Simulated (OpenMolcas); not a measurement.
## Multiconfigurational calculation for Mn⁴⁺

- system: Mn⁴⁺, among 2 point charges of −1 e at 1.95 Å, linear (D∞h), whose field is part of the energies.
- method: state-averaged SS-CASPT2, IPEA shift 0.25, imaginary shift 0.1 hartree, closed shells 3s 3p correlated, active space 3 electrons in the shell 3d, basis ANO-RCC-VDZP, DKH2 scalar Hamiltonian, spin-orbit coupling by RASSI with atomic mean-field integrals (OpenMolcas)

### Input file
```
&GATEWAY
Coord
1

Mn 0.0 0.0 0.0
Basis=ANO-RCC-VDZP
Group=XYZ
NoMove
AngMom=0.0 0.0 0.0
AMFI
XField
1 Angstrom 0
0.000000 0.000000 1.950000 -1.000000
&SEWARD
&RASSCF
FileOrb=start.orb
Symmetry=1
Spin=4
nActEl=3 0 0
Inactive=3 6
Ras2=5 0
CIRoot=10 10 1
SDav=10
CIMx=300
Iter=120 100
PrWF=0.3
OrbListing=Nothing
MaxOrb=0
>>> COPY $Project.JobIph JOB001
&RASSCF
FileOrb=start.orb
Symmetry=1
Spin=2
nActEl=3 0 0
Inactive=3 6
Ras2=5 0
CIRoot=40 40 1
SDav=40
CIMx=300
Iter=120 100
PrWF=0.3
OrbListing=Nothing
MaxOrb=0
>>> COPY $Project.JobIph JOB002
&RASSI
NrOfJobIphs=2 10 40
1 2 3 4 5 6 7 8 9 10
1 2 3 4 5 6 7 8 9 10 11 12 13 14 15 16 17 18 19 20 21 22 23 24 25 26 27
28 29 30 31 32 33 34 35 36 37 38 39 40
IphNames
JOB001
JOB002
EJob
SpinOrbit
DIPRint=1.0
SOCoupling=1000.0
Subsets=2
Property=9
'ANGMOM' 1 'ANGMOM' 2 'ANGMOM' 3 'MLTPL  1' 1 'MLTPL  1' 2 'MLTPL  1' 3
'AMFI' 1 'AMFI' 2 'AMFI' 3
SOProperty=3
'ANGMOM' 1 'ANGMOM' 2 'ANGMOM' 3
>>> COPY JOB001 $Project.JobIph
&CASPT2
Multistate=10 1 2 3 4 5 6 7 8 9 10
NoMult
Frozen=2 3
IPEA=0.25
Imaginary=0.1
MaxIter=60
WThr=0.0 0.3 0.05
PrWF=0.5
NoMix
>>> COPY JOB002 $Project.JobIph
&CASPT2
Multistate=40 1 2 3 4 5 6 7 8 9 10 11 12 13 14 15 16 17 18 19 20 21 22
23 24 25 26 27 28 29 30 31 32 33 34 35 36 37 38 39 40
NoMult
Frozen=2 3
IPEA=0.25
Imaginary=0.1
MaxIter=60
WThr=0.0 0.3 0.05
PrWF=0.5
NoMix
```

The file start.orb holds starting orbitals from an earlier step. A driver script formed the levels outside the program, from RASSI's spin-orbit matrix and the CASPT2 energies (for multi-state variants, the effective Hamiltonian), averaged over the components of each term or state. The log and the time are those of the CASPT2 step.

Run as:
```bash
OMP_NUM_THREADS=1 MOLCAS_MEM=1689 MOLCAS_PROJECT=a pymolcas a.inp > a.log  # once for each step of the input, in one work folder
```

### The program's output (extracts)
```
--- CASPT2 ---
Orbital specifications:
      -----------------------

      Symmetry species                           1   2
                                                ag  au
      Frozen orbitals                            2   3
      Inactive orbitals                          1   3
      Active orbitals                            5   0
      Secondary orbitals                         7  13
      Deleted orbitals                           0   0
      Number of basis functions                 15  19
Type of calculation                        SS-CASPT2
      Fock operator                              state-specific
      IPEA shift                                 0.25
      Real shift                                 0.00
      Imaginary shift                            0.10
      The input orbitals will be transformed to quasi-canonical
Reference energy:       -1155.7294071613
      E2 (Non-variational):      -0.2300739433
      Shift correction:          -0.0000547593
      E2 (Variational):          -0.2301287026
      Total energy:           -1155.9595358639
      Residual norm:              0.0000002250
      Reference weight:           0.96713
      Contributions to the CASPT2 correlation energy
      Active & Virtual Only:         -0.0119801279
      One Inactive Excited:          -0.1005345093
      Two Inactive Excited:          -0.1175593060
Reference energy:       -1155.7294071613
      E2 (Non-variational):      -0.2300739380
      Shift correction:          -0.0000547593
      E2 (Variational):          -0.2301286973
      Total energy:           -1155.9595358586
      Residual norm:              0.0000002250
      Reference weight:           0.96713
      Contributions to the CASPT2 correlation energy
      Active & Virtual Only:         -0.0119801261
      One Inactive Excited:          -0.1005345057
      Two Inactive Excited:          -0.1175593063
::    CASPT2 Root  1     Total energy:  -1155.95953586
::    CASPT2 Root  2     Total energy:  -1155.95953586
::    CASPT2 Root  3     Total energy:  -1155.95742580
::    CASPT2 Root  4     Total energy:  -1155.95334635
::    CASPT2 Root  5     Total energy:  -1155.95334643
::    CASPT2 Root  6     Total energy:  -1155.94815642
::    CASPT2 Root  7     Total energy:  -1155.94815642
::    CASPT2 Root  8     Total energy:  -1155.88294971
::    CASPT2 Root  9     Total energy:  -1155.88294970
::    CASPT2 Root 10     Total energy:  -1155.85656997
--- CASPT2 ---
Orbital specifications:
      -----------------------

      Symmetry species                           1   2
                                                ag  au
      Frozen orbitals                            2   3
      Inactive orbitals                          1   3
      Active orbitals                            5   0
      Secondary orbitals                         7  13
      Deleted orbitals                           0   0
      Number of basis functions                 15  19
Type of calculation                        SS-CASPT2
      Fock operator                              state-specific
      IPEA shift                                 0.25
      Real shift                                 0.00
      Imaginary shift                            0.10
      The input orbitals will be transformed to quasi-canonical
Reference energy:       -1155.6378305338
      E2 (Non-variational):      -0.2382342552
      Shift correction:          -0.0000611590
      E2 (Variational):          -0.2382954142
      Total energy:           -1155.8761259481
      Residual norm:              0.0000001789
      Reference weight:           0.96516
      Contributions to the CASPT2 correlation energy
      Active & Virtual Only:         -0.0135790002
      One Inactive Excited:          -0.1055659626
      Two Inactive Excited:          -0.1190892924
Reference energy:       -1155.6378305338
      E2 (Non-variational):      -0.2382522187
      Shift correction:          -0.0000611593
      E2 (Variational):          -0.2383133780
      Total energy:           -1155.8761439118
      Residual norm:              0.0000001764
      Reference weight:           0.96516
      Contributions to the CASPT2 correlation energy
      Active & Virtual Only:         -0.0135773999
      One Inactive Excited:          -0.1055778933
      Two Inactive Excited:          -0.1190969255
::    CASPT2 Root  1     Total energy:  -1155.87612595
::    CASPT2 Root  2     Total energy:  -1155.87614391
::    CASPT2 Root  3     Total energy:  -1155.87331400
::    CASPT2 Root  4     Total energy:  -1155.87331536
::    CASPT2 Root  5     Total energy:  -1155.86996457
::    CASPT2 Root  6     Total energy:  -1155.86993191
::    CASPT2 Root  7     Total energy:  -1155.86861988
::    CASPT2 Root  8     Total energy:  -1155.86861988
::    CASPT2 Root  9     Total energy:  -1155.86758881
::    CASPT2 Root 10     Total energy:  -1155.85283986
::    CASPT2 Root 11     Total energy:  -1155.85283888
::    CASPT2 Root 12     Total energy:  -1155.85246524
::    CASPT2 Root 13     Total energy:  -1155.84203390
::    CASPT2 Root 14     Total energy:  -1155.84202893
::    CASPT2 Root 15     Total energy:  -1155.85281848
::    CASPT2 Root 16     Total energy:  -1155.85281848
::    CASPT2 Root 17     Total energy:  -1155.83285099
::    CASPT2 Root 18     Total energy:  -1155.83284123
::    CASPT2 Root 19     Total energy:  -1155.84746336
::    CASPT2 Root 20     Total energy:  -1155.83166111
::    CASPT2 Root 21     Total energy:  -1155.83166872
::    CASPT2 Root 22     Total energy:  -1155.82749314
::    CASPT2 Root 23     Total energy:  -1155.82749315
::    CASPT2 Root 24     Total energy:  -1155.82650995
::    CASPT2 Root 25     Total energy:  -1155.83209458
::    CASPT2 Root 26     Total energy:  -1155.83209459
::    CASPT2 Root 27     Total energy:  -1155.82991948
::    CASPT2 Root 28     Total energy:  -1155.82993006
::    CASPT2 Root 29     Total energy:  -1155.76602196
::    CASPT2 Root 30     Total energy:  -1155.76605867
```

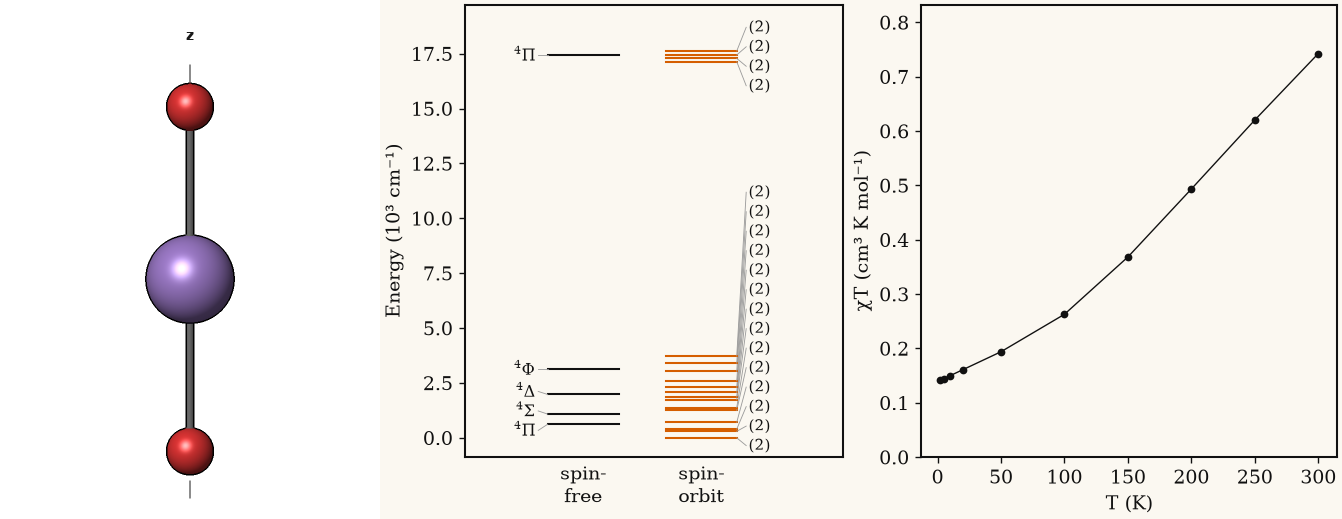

**Figure 1.** Mn⁴⁺ (3d³) among 2 point charges of −1 e at 1.95 Å, arranged as: linear (D∞h), with its levels and susceptibility. Labels give the representation in O, Td, D4 or D3 as the site allows (double group for half-integer spin) where it could be assigned and, in brackets, the degeneracy; spin-free states, where drawn, share the zero of the spin-orbit levels. Powder susceptibility by Van Vleck's formula. The ground level is a Kramers doublet, 100 % from states of spin multiplicity 4. Its principal g values are 0.76, 0.76 and 1.81, easy-axis. The next level lies at 297 cm⁻¹. The lowest spin-free state is ⁴Π, from the free-ion F term; of the same spin there follow at 463 cm⁻¹ (⁴Σ), 1,360 cm⁻¹ (⁴Δ) and 2,500 cm⁻¹ (⁴Φ) above it. χT is 0.141 cm³ K mol⁻¹ at 2 K and 0.743 at 300 K, an effective moment of 2.44 μB.

### Summary

- outcome: converged
- energy of the lowest spin-free term: −1155.95954 hartree
- energy of the lowest spin-orbit level: −1155.96236 hartree
- CASPT2 correlation energy: −0.2301 hartree
- largest spread among components of a term: 17.2 cm⁻¹
- lowest reference weight: 0.960
- hardware: 1 thread of Intel Xeon (Sapphire Rapids), 16 GiB of memory available, shared host
- wall time: 2.7 s
- peak memory: 0.35 GiB

### Notes

To bear in mind: point charges lack covalency, field too small at true ligand charges.
